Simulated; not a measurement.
# GaAs: why a crystal expands when it is heated

GaAs, cubic, space group F4̄3m (No. 216). Phonons at six volumes (LDA) give the vibrational free energy that is added to the static energy. Triangles mark the minima; the curves are shifted so that they don't overlap.

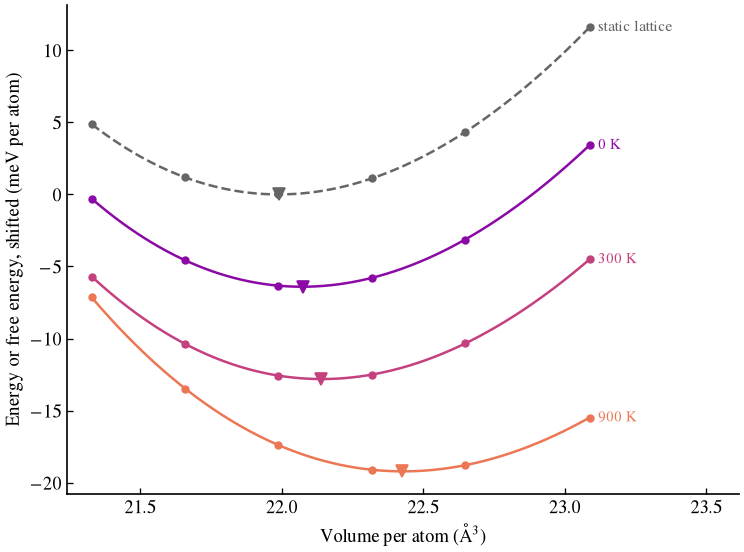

Zero-point vibrations alone move the best volume from 21.99 to 22.07 Å³ per atom, by 0.38 %. At 900 K the minimum lies at 22.43 Å³, 1.6 % above that at 0 K. Where phonons soften on expansion, a larger volume gains entropy, and with temperature that outweighs the elastic cost.

Unless a measurement is named, the values are calculated.

The run (DFPT phonons, LDA, GaAs, 2 atoms, k-mesh 12×12×12, cutoff 420 eV, q-mesh 4×4×4) took 3.3 min on 4 threads of AMD EPYC 9R14 (Zen 4), shared host.
